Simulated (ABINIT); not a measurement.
The calculation's input:

```
# Pseudopotentials
pp_dirpath "./"
pseudos "Sn.GGA_PBE-JTH.xml"

# Structure
acell 3*1.0
rprim
    -5.5560602284     5.5560602284     3.0222427496
     5.5560602284    -5.5560602284     3.0222427496
     5.5560602284     5.5560602284    -3.0222427496
ntypat 1
znucl 50
natom 2
typat 1 1
xred
     0.0000000000     0.0000000000     0.0000000000
     0.7500000000     0.2500000000     0.5000000000

# Plane-wave basis
ecut 408.170794 eV
pawecutdg 30.0

# k points
kptopt 1
ngkpt 7 7 7
nshiftk 1
shiftk 0.0 0.0 0.0

# Exchange and correlation
ixc 11

# Bands and occupations
nband 18
occopt 3
tsmear 0.05 eV

# SCF cycle
nstep 100
tolvrs 1.0e-9

# Output
iomode 3
prtwf 0
prteig 0
prtebands 0
enunit 1
prtden 1
prtvha 1
prtvclmb 1
prtpot 1
```

Command:

```sh
abinit run.abi > log 2>&1
```

Below, planes, directions and counts refer to the conventional cell (a = 5.88 Å, b = 5.88 Å, c = 3.20 Å, α = 90.00°, β = 90.00°, γ = 90.00°).

Space group I4₁/amd; a structure from a database of computed crystals, not necessarily the ambient phase.

Method: ABINIT 10.8.3, ABINIT Kohn-Sham DFT of a periodic cell, PBE, JTH PAW PBE v2.0.

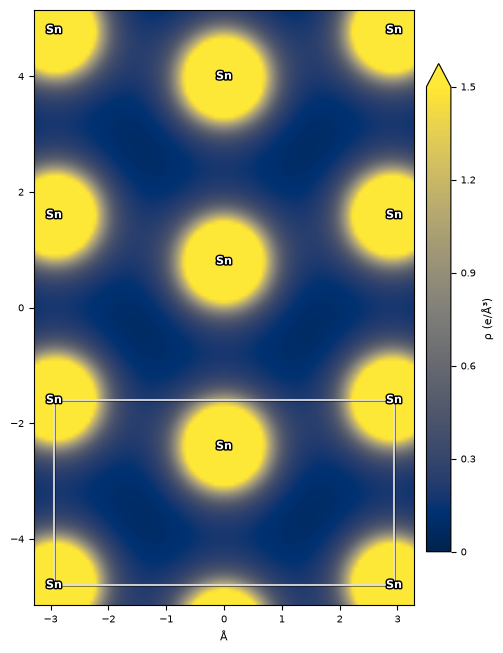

Sn. Valence pseudo-density on the (010) plane of the conventional cell.

In a PAW calculation such maps are meaningful between the atoms, not at the nuclei.

Interpret the plot.

Atoms in the plane: Sn. Sn–Sn (3.05 Å): the density is about 0.24 e/Å³ at the midpoint. Sn–Sn (3.20 Å): ρ is about 0.19 e/Å³ halfway. Between the atoms the lowest density in this plane is 0.08 e/Å³.

Cost: the PBE single point behind this (2 atoms in its input) took 26 s (wall time) on one thread of Arm Neoverse V1. The host was shared with other jobs.
